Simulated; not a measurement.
System: CdPS3 (C2/m).

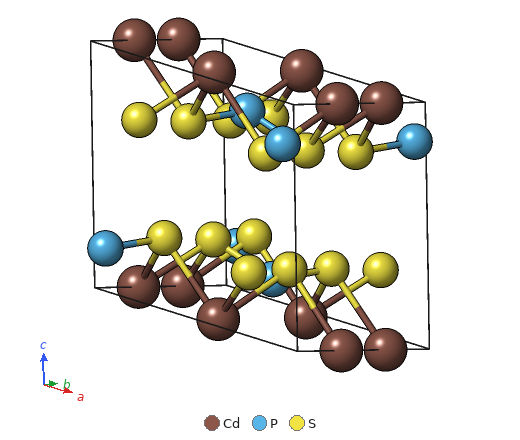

The structure (cadmium brown, phosphorus blue, sulfur yellow). Some periodic images of atoms are drawn too.

```yaml
crystal:
  lattice:
    - [3.05606, -5.29411, -0.00680]
    - [3.05606, 5.29411, -0.00680]
    - [-1.98665, 0.00000, 6.41382]
  atoms:
    - { symbol: Cd, position: [0.33227, 0.66773, 0.00000] }
    - { symbol: Cd, position: [0.66773, 0.33227, 0.00000] }
    - { symbol: P, position: [0.05668, 0.05668, 0.17393] }
    - { symbol: P, position: [0.94332, 0.94332, 0.82607] }
    - { symbol: S, position: [0.40365, 0.08520, 0.26280] }
    - { symbol: S, position: [0.91480, 0.59635, 0.73720] }
    - { symbol: S, position: [0.23492, 0.23492, 0.74086] }
    - { symbol: S, position: [0.76508, 0.76508, 0.25914] }
    - { symbol: S, position: [0.59635, 0.91480, 0.73720] }
    - { symbol: S, position: [0.08520, 0.40365, 0.26280] }
```

The structure was relaxed with LDA. The runs that relaxed it are not among those shown.

Gaps computed with an electronic-structure code without a self-energy: LDA 1.78 eV, LDA+SOC 1.78 eV and HSE06 3.13 eV.

**Question.** Estimate the G0W0@LDA gap with 4×4×2 mesh, 865 empty bands, screening to 150 eV, PAW set soft_1 files.

About 3.01 eV: on its mesh the run moves the gap from 1.78 eV by +1.23 eV. Among the scalar-relativistic levels given, HSE06 is nearest (+0.12 eV). Bands and cutoff are finite, so the gap is not at the basis limit. The miss can reach some tenths of an eV and take either sign; the mesh is an error of its own. The 4×4×2 mesh is coarse for this cell (its supercell is 13 Å along the shortest edge). The RPA ε∞ on it, from the LDA start, is 4.99 and 7.27; such meshes misread the long-range screening, most where the gap is narrow. The many-body steps are scalar-relativistic: spin-orbit coupling is not in them.

Measured cost of this study's runs, whether or not they are used above (CdPS3, 10 atoms, cutoff 420 eV), all on 1 × NVIDIA GB200 (shared by up to 2 runs) with 24 threads of Arm Neoverse V2, shared host:

| run | level | k-mesh | empty bands | screening cutoff | frequencies | wall time |
| --- | --- | --- | --- | --- | --- | --- |
| SCF and bands | LDA | 4×4×4 | – | – | – | 3.2 s |
| G0W0 | LDA | 4×4×2 | 865 | 150 eV | contour deformation | 22 s |
| SCF and bands | HSE06 | 4×4×2 | – | – | – | 7.9 s |
| SCF and bands | LDA, spin-orbit | 4×4×4 | – | – | – | 4 s |

[Paths, hosts, dates, memory and timing lines, banners, echoed tables and standing remarks are left out of the program output.]

[Logs are printed without paths, hosts, clocks, repeated set-up lines and the standing remarks that a program may print on its own settings, such as how far it seeks lower states.]

[Runs of the session that timed out or met a known fault of the program may be left out.]

[Cells called generated may have been cut or substituted from an entry of the Crystallography Open Database or the Materials Project.]

[Hosts, paths, dates, database ids (printed as entryN), source tags and the programs' standing remarks are cut or masked in the printed files.]
